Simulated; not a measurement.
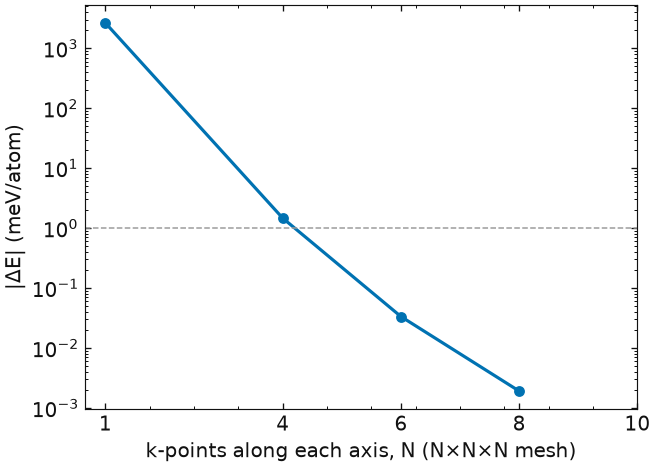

One cell, run at 5 values of the k-point mesh.
Al$_{2}$O$_{3}$ (P1, 5 atoms in the cell); DFT r2SCAN, scalar-relativistic, plane waves, PAW; cutoff 500 eV, Gaussian smearing of 0.02 eV.
ΔE is the free energy less its value at the densest setting, 10×10×10.
Dashed lines or grey bands mark the tolerance: 1 meV/atom.
The atoms sit off their equilibrium sites.

Question: What is enough for the free energy to 1 meV/atom?

Answer: The free energy is within 1 meV/atom of the densest setting's value from 6×6×6 on. It is off by 2600 meV/atom at 1×1×1 and 1.5 meV/atom at 4×4×4 (always above it). The system has a gap, so the error falls steeply with the mesh.

Time and hardware: 5 timed runs behind this (r2SCAN single point) needed 2.7 to 57 s of wall time each (median 13 s), on one thread of Intel Xeon Platinum 8488C (Sapphire Rapids). Shared hosts; development build.
